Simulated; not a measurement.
# The self-interstitial Si_i (8-fold void) in SiO2 (P3_221) at charge +3, part 2 of 3

Wanted: the geometry of Si_i (8-fold void) at charge +3 in SiO2 (P3_221), and the states that it brings. We take a cell of 72 host atoms with 1 Si put in.

Plane-wave PAW DFT, PBEsol, HSE06 and PBE0; relaxation and single points of a defect supercell at fixed charge in a uniform background.

So far: Starting point; Relaxing the atoms, PBEsol.

## 2. Relaxing the atoms, PBEsol (continued)

Level of this step: plane-wave PAW DFT, PBEsol; relaxation of all atoms of a supercell at fixed charge in a uniform background; PAW set soft_1.

Step by step:

```
step  energy less that of the first step (eV)  largest force component (eV/Å)
   1                                   0.0000                          5.9626
   2                                  -2.1104                          3.8236
   3                                  -4.2831                          2.1140
   4                                  -5.1703                          0.5373
   5                                  -5.2701                          0.4027
   6                                  -5.5179                          0.5020
   7                                  -5.5725                          0.2720
   8                                  -5.6258                          0.3908
   9                                  -5.6787                          0.1446
  10                                  -5.6895                          0.1575
  11                                  -5.6923                          0.1146
  12                                  -5.6938                          0.1486
  13                                  -5.6982                          0.1256
  14                                  -5.6994                          0.1220
  15                                  -5.3198                          1.9385
  16                                  -5.7027                          0.0673
  17                                  -5.7032                          0.0173
  18                                  -5.7032                          0.0172
```

Relaxation step 15 was tried and not accepted.

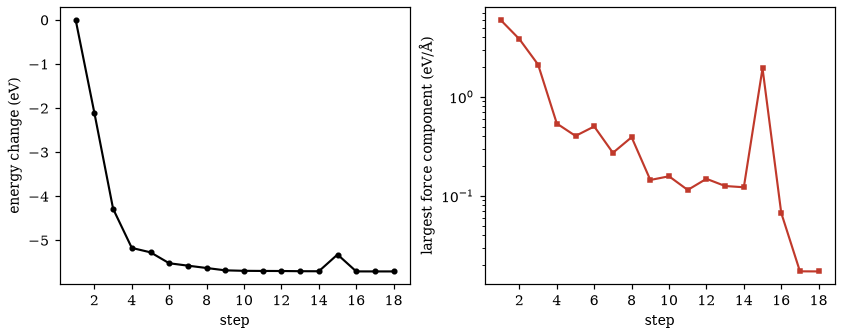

Energy and largest force along the relaxation.

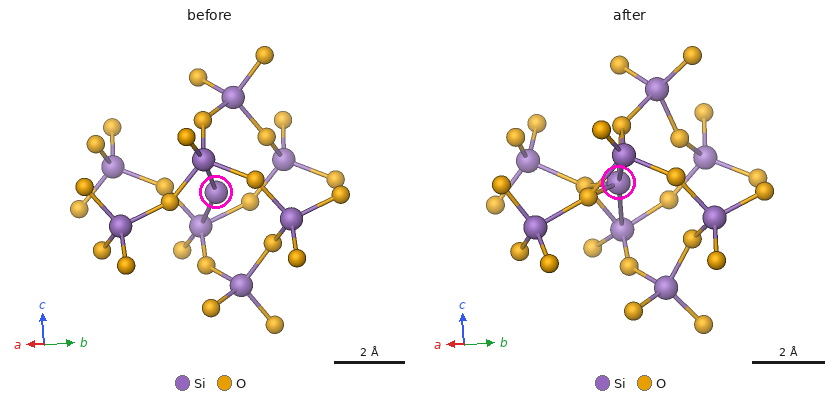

Before and after: the atoms that start within 5 Å of the centre. Si73, which moves most, is ringed if it is among them.

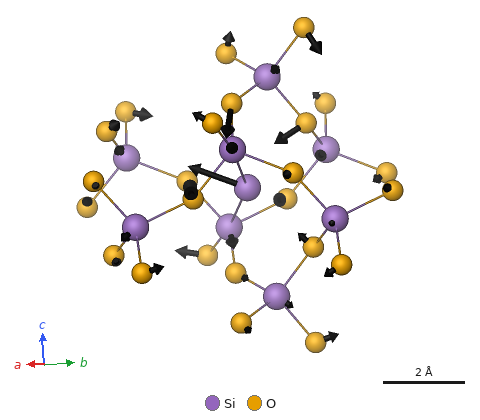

Displacements in the relaxation from the typed sites near the centre, exaggerated, the mean shift taken out; the longest in the cell stands for 0.55 Å.

The atoms that moved most (Å, from the sites as typed, ahead of the random displacement, the mean shift of all atoms taken out):

```
atom      dx      dy      dz  length
Si73   0.266  -0.439   0.210   0.555
 O15  -0.185  -0.166  -0.294   0.385
 O53   0.017  -0.303  -0.160   0.343
 O59   0.244   0.165  -0.073   0.303
 O13   0.047   0.177  -0.230   0.294
 O58   0.129  -0.221   0.050   0.260
  O7  -0.189  -0.127   0.076   0.240
 O69  -0.016   0.224  -0.045   0.229
```

The largest force component ends at 0.0172 eV/Å, within the tolerance of 0.02 eV/Å. The energy fell by 5.70 eV, counted from the randomly displaced start.

Neighbours of Si73 at the end:

```
atom  distance (Å)
 O59         1.728
 O15         1.810
  O7         1.828
 O53         2.279
Si11         2.517
 O45         2.617
  O4         2.654
Si39         2.707
```

Among the atoms that came to bonding distance: O15–Si73 1.81 Å (from 2.39); O59–Si73 1.73 Å (from 2.28).

## 3. Relaxation, HSE06

A change of functional changes the forces, most of all where a carrier localises, so the structure is relaxed again under HSE06.

The sampling is now the zone centre alone.

qp3_M1.hrelax/input.yaml reads:

```yaml
crystal:
  checkpoint: "../qp3_M1.relax.run"
  host: checkpoint
total_charge: 3
basis:
  ecutwfc: 420
  xc_grid: 2
hamiltonian:
  xc: hse06
  pseudopotentials: { kind: paw, paw: { folder: soft_1 } }
kpoints:
  mp_grid: { grid: [1, 1, 1] }
magnetization:
  spin_polarized: true
  initial_magnetization: 1
  spin_locking: { lock_magnetization: hard }
scf:
  occupations: { method: fixed }
  max_iter: 100
output:
  forces: true
  charged_corrections:
    epsilon: [2.49, 2.49, 2.52]
    static_epsilon: [4.63, 4.63, 4.85]
    defect_position: [1.0, 0.17373, 0.416667]
relax:
  f_tol: 0.03
  max_steps: 40
  escape_saddle: false
checkpoint:
  read: "../qp3_M1.relax.run"
  write: "../qp3_M1.hrelax.run"
  compress: false
  write_wavefunctions: true
  write_every: 100000
```

Launch:

```
$ dft run input.yaml --threads 8 --pin off --max-ram 18841MiB --backend cpu --events-out ev --progress --plain --runs-dir out
```

Numbers of over 12 decimals in the logs are rounded to 6 here.

The log of the run:

```text
[...]
Warning: checkpoint.read: hamiltonian.xc differs: saved pbesol, current hse06; the SCF iterates under this deck's functional from the saved state
crystal.checkpoint: the structure is that of <dir>, a `relax` run, at its step 18: its result, under pbesol at a charge of 3 e; 73 atoms read, 0 with a starting moment; this deck's functional is hse06; crystal.structure_sha256 for this input is
exact exchange: scf.exx.singularity resolves to wigner_seitz, which cuts the screened interaction at the faces of the exchange supercell's Wigner-Seitz cell, so that each pair interacts once, at the shortest of its separations (the periodic images that this [...]
[...]
davidson cushion auto → on  (no smearing: the cushion is to keep the highest requested band from converging to the state above it; pin scf.eigensolver.cushion to override)
Crystal: 73 atoms, lattice volume = 923.038 Å³
Basis set: ecut = 420 eV, 18049 PW (Γ), exchange–correlation on 144×144×150 points (8 copies of the dense FFT grid, shifted against one another)
Bands: 266, of which v1, the nominal top of the filled ones, is band 193 counted from 1 (192 counted from 0)
Symmetry: 1 space group operations
[...]
k-points: 1
[...]
Starting moments: Σ|m| = 1 μB on 73 of 73 sites; this step starts from the density that it was given
[...]
SCF iter   2: F=—  HF=-43224.718221 eV  |F-HF|=—  |Δ(HF+E_count)|=   2.77e-1  Δρ=9.99e-4 (↑9.98e-4 ↓9.99e-4)  dr2=3.29e-2  dr2_m=3.47e-5  M=1.000 μB ∫|m|=1.051 μB  β_m=0.33  ethr=1.34e-5  ⟨swp⟩=5.0  Hψ=2844  notcnv=0
eigensolver tolerance schedule: the retry pair's looser diagonalisation over-reported the residual by 0.56 of it (diagonalisation noise at 0.61 of the residual, at the tolerance the schedule requests for it); [...]
SCF iter   3: F=—  HF=-43224.709709 eV  |F-HF|=—  |Δ(HF+E_count)|=   8.51e-3  Δρ=3.00e-4 (↑3.00e-4 ↓2.98e-4)  dr2=1.74e-3  dr2_m=1.55e-5  M=1.000 μB ∫|m|=1.051 μB  β_m=0.54  ethr=8.56e-6  ⟨swp⟩=2.5  Hψ=1173  notcnv=0
[...]
SCF iter   8: F=-43224.709666 eV  HF=-43224.709666 eV  |F-HF|=2.18e-10  |Δ(HF+E_count)|=   4.81e-8  Δρ=2.37e-6 (↑2.37e-6 ↓2.25e-6)  dr2=9.03e-8  dr2_m=8.47e-9  M=1.000 μB ∫|m|=1.052 μB  ethr=2.60e-10  ⟨swp⟩=4.0  Hψ=1463  notcnv=0
SCF 1 converged in 8 iterations: F = -43224.709666 eV  dr2 = 9.03e-8
[...]
Exchange kernel: α = 0.2500, screened, ω = 0.2079 Å⁻¹, Wigner–Seitz truncation, v(0) = 894.8054 eV·Å³, q-mesh 1×1×1, nearest image of the exchange supercell L = 9.90 Å, pair-density grid 45×45×54, without the augmentation charges, whose exchange is taken in [...]
Frozen-core exchange: fock
[...]
SCF iter   6: F=-43232.714550 eV  HF=-43232.714560 eV  |F-HF|=1.03e-5  |Δ(HF+E_count)|=   2.93e-4  Δρ=3.18e-5 (↑3.18e-5 ↓3.15e-5)  dr2=1.82e-5  dr2_m=4.99e-7  M=1.000 μB ∫|m|=1.077 μB  ethr=2.27e-7  ⟨swp⟩=4.0  Hψ=1503  notcnv=0
SCF 2 stopped early in 6 iterations: F = -43232.714550 eV  dr2 = 1.82e-5
  Residual-converged pass: ⟨swp⟩=4.0  Hψ=1693  notcnv=0  max |occ|·‖R‖ = 5.0e-6 eV (tolerance 6.7e-6 eV)  dr2=1.80e-5  dr2_m=4.98e-7  dr2_onsite=1.52e-6  max |Δocc| = 0.0e0
hybrid outer 1: dexx = +1.446e-1 eV, tail = 1.79e-4 eV
SCF iter   1: F=—  HF=-43232.713420 eV  |F-HF|=—  |Δ(HF+E_count)|=         —  Δρ=1.38e-5 (↑1.38e-5 ↓1.36e-5)  dr2=1.54e-6  dr2_m=1.01e-7  M=1.000 μB ∫|m|=1.077 μB  β_m=0.30  ethr=2.33e-7  ⟨swp⟩=5.0  Hψ=1340  notcnv=0
[...]
SCF iter   4: F=-43232.713425 eV  HF=-43232.713425 eV  |F-HF|=1.83e-8  |Δ(HF+E_count)|=   1.84e-7  Δρ=1.71e-6 (↑1.66e-6 ↓1.71e-6)  dr2=4.28e-8  dr2_m=3.53e-9  M=1.000 μB ∫|m|=1.078 μB  ethr=4.18e-11  ⟨swp⟩=8.0  Hψ=1764  notcnv=0  defer=16
SCF 3 converged in 4 iterations: F = -43232.713425 eV  dr2 = 4.28e-8
[...]
hybrid outer 2: dexx = +2.230e-6 eV, tail = 1.28e-7 eV, Δε = 1.42e-3 eV (about 4.19e-5 eV left of the loop's levels), ΔF = 4.12e-3 eV/Å (tail 4.67e-4)
this state was not tested for a lower state beside it, because the functional holds exact exchange (a hybrid, or Hartree-Fock), whose exchange loop this test does not read (fock_operator); [...]
relax step   1: F+E_penalty+E_count = -43232.71342514 eV  Δ(F+E_penalty+E_count) = +0.000e0 eV  max|allowed force component| = 4.107e-1 eV/Å  Δτ_max = 0.0000 Å  (18 SCF iters, accepted)
[...]
relax step   2: F+E_penalty+E_count = -43232.79224764 eV  Δ(F+E_penalty+E_count) = -7.882e-2 eV  max|allowed force component| = 3.190e-1 eV/Å  Δτ_max = 0.0191 Å  (7 SCF iters, dr2 threshold 1.05e-5 eV, accepted)
relax step   3: F+E_penalty+E_count = -43232.87367683 eV  Δ(F+E_penalty+E_count) = -8.143e-2 eV  max|allowed force component| = 8.389e-1 eV/Å  Δτ_max = 0.0758 Å  (10 SCF iters, dr2 threshold 6.36e-6 eV, accepted)
relax step   4: F+E_penalty+E_count = -43232.90765858 eV  Δ(F+E_penalty+E_count) = -3.398e-2 eV  max|allowed force component| = 9.539e-1 eV/Å  Δτ_max = 0.2000 Å  (10 SCF iters, dr2 threshold 1.00e-4 eV, accepted)
relax step   5: F+E_penalty+E_count = -43232.94365797 eV  Δ(F+E_penalty+E_count) = -3.600e-2 eV  max|allowed force component| = 5.545e-1 eV/Å  Δτ_max = 0.1542 Å  (11 SCF iters, dr2 threshold 1.00e-4 eV, accepted)
relax step   6: F+E_penalty+E_count = -43232.95518570 eV  Δ(F+E_penalty+E_count) = -1.153e-2 eV  max|allowed force component| = 3.097e-1 eV/Å  Δτ_max = 0.1441 Å  (11 SCF iters, dr2 threshold 1.00e-4 eV, accepted)
relax step   7: F+E_penalty+E_count = -43232.98838180 eV  Δ(F+E_penalty+E_count) = -3.320e-2 eV  max|allowed force component| = 2.279e-1 eV/Å  Δτ_max = 0.1089 Å  (10 SCF iters, dr2 threshold 2.99e-5 eV, accepted)
relax step   8: F+E_penalty+E_count = -43232.99504690 eV  Δ(F+E_penalty+E_count) = -6.665e-3 eV  max|allowed force component| = 6.063e-2 eV/Å  Δτ_max = 0.0280 Å  (9 SCF iters, dr2 threshold 1.62e-5 eV, accepted)
[...]
relax step   9: F+E_penalty+E_count = -43232.99578362 eV  Δ(F+E_penalty+E_count) = -7.367e-4 eV  max|allowed force component| = 1.559e-2 eV/Å  Δτ_max = 0.0161 Å  (10 SCF iters, accepted)
hybrid SCF converged: 2 outer / 10 inner (+0 warm-up), last move |dexx| = 4.00e-6 eV, tail = 5.24e-8 eV
Magnetization: 1.0000 μB (193.0000 up, 192.0000 down)
Absolute magnetization: 1.0721 μB (∫|ρ↑−ρ↓|, with the PAW one-centre terms)
[...]
Per-site moments (μB) at R_I (Å): [(-0.000115378, 0.655023), (-6.00176900280127e-6, 0.662852), (0.000501652, 0.649120), [... 70 left out ...]
Free energy (F): -43232.995784 eV
[...]
Internal energy: -43232.995784 eV  (E = F + TS)
E sigma→0 (E₀):  -43232.995784 eV
Fermi energy:    2.865370 (↑ 2.865370, ↓ 1.462839) eV
[...]
--- Forces (eV/Å), atoms counted from 1 ---
  atom   1  Si     0.00499660     0.00602225    -0.01131452
  atom   2  Si    -0.00060118    -0.00153516     0.00279182
  [... 1 atom left out ...]
  atom   4  O     -0.00566466     0.00028839    -0.00086177
  atom   5  O     -0.00345626     0.00152419     0.00495499
  [... 1 atom left out ...]
  atom   7  O     -0.01555654    -0.00016892     0.00275117
  [... 3 atoms left out ...]
  atom  11  Si     0.01042104    -0.00455217    -0.01517152
  [... 3 atoms left out ...]
  atom  15  O     -0.00504623    -0.00529506     0.00817892
  [... 23 atoms left out ...]
  atom  39  Si    -0.00709270    -0.00592336    -0.00481396
  [... 5 atoms left out ...]
  atom  45  O      0.00463592     0.00256024     0.00722914
  [... 7 atoms left out ...]
  atom  53  O      0.00131680    -0.00348339    -0.00565841
  [... 5 atoms left out ...]
  atom  59  O     -0.00730336     0.01558885    -0.00515158
  [... 13 atoms left out ...]
  atom  73  Si     0.01115584    -0.00730106     0.00222796
  max |Σ_I F_I| component: 3.45e-4 eV/Å
[...]
--- Band table (eV) ---
[...]
guard bands above this table: 25 of the run's 266 bands. The solve was not asked for them (output.publish_guard_bands: true or output.eigenvalues: true publishes all)
--- Relaxed structure (9 steps of the walk, 9 accepted, 0 SCFs on fresh bases) ---
  F+E_penalty+E_count = -43232.99578362 eV   max|allowed force component| = 1.559e-2 eV/Å
  atoms:
    - { symbol: Si, position: [0.003565, 0.246278, 0.160246] }
    - { symbol: Si, position: [0.261954, 0.263776, -0.004938] }
    [... 1 atom left out ...]
    - { symbol: O, position: [0.078191, 0.364583, 0.276178] }
    - { symbol: O, position: [0.301428, 0.424788, 0.435014] }
    [... 1 atom left out ...]
    - { symbol: O, position: [0.181584, 0.115423, 0.401585] }
    [... 3 atoms left out ...]
    - { symbol: Si, position: [0.278742, 0.275077, 0.502247] }
    [... 3 atoms left out ...]
    - { symbol: O, position: [0.097054, 0.187647, 0.573166] }
    [... 23 atoms left out ...]
    - { symbol: Si, position: [0.727098, 0.003271, 0.320294] }
    [... 5 atoms left out ...]
    - { symbol: O, position: [0.869350, 0.081859, 0.224915] }
    [... 7 atoms left out ...]
    - { symbol: O, position: [0.914078, 0.289356, 0.557163] }
    [... 5 atoms left out ...]
    - { symbol: O, position: [0.829967, 0.942628, 0.430933] }
    [... 13 atoms left out ...]
    - { symbol: Si, position: [0.005273, 0.106057, 0.431809] }
```

The job ended after 9.7 min (8 threads of Arm Neoverse V2, shared host; peak memory 2.7 GiB; 74 min of CPU time).

The steps of the relaxation:

```
step  energy less that of the first step (eV)  largest force component (eV/Å)
   1                                   0.0000                          0.4107
   2                                  -0.0788                          0.3190
   3                                  -0.1603                          0.8389
   4                                  -0.1942                          0.9539
   5                                  -0.2302                          0.5545
   6                                  -0.2418                          0.3097
   7                                  -0.2750                          0.2279
   8                                  -0.2816                          0.0606
   9                                  -0.2824                          0.0156
```

The atoms that moved most (Å):

```
atom      dx      dy      dz  length
 O53  -0.124   0.259   0.142   0.320
Si73   0.124  -0.147  -0.040   0.196
 O13   0.124  -0.052   0.039   0.140
 O43   0.106   0.055   0.066   0.137
 O17  -0.101   0.011   0.078   0.128
 O51  -0.101  -0.005  -0.064   0.120
 O15  -0.081   0.000  -0.073   0.109
  O8   0.022  -0.099  -0.010   0.102
```

The largest force component ends at 0.0156 eV/Å, within the tolerance of 0.03 eV/Å. The energy fell by 0.28 eV.

Neighbours of Si73 at the end:

```
atom  distance (Å)
 O59         1.679
  O7         1.732
 O15         1.764
Si11         2.487
 O45         2.572
Si39         2.699
 O53         2.757
  O4         2.844
```

(Part 2 of 3 ends here.)

[Logs are printed without paths, hosts, clocks, repeated set-up lines and the standing remarks that a program may print on its own settings, such as how far it seeks lower states.]

[Hosts, paths, dates, database ids (printed as entryN), source tags and the programs' standing remarks are cut or masked in the printed files.]

[A defect's name tells the site on which it was built; relaxed atoms can leave that site.]

[For some hosts the program warned that the k-mesh of the response run may be too coarse for force constants and the static dielectric constant; such warnings are not shown here.]
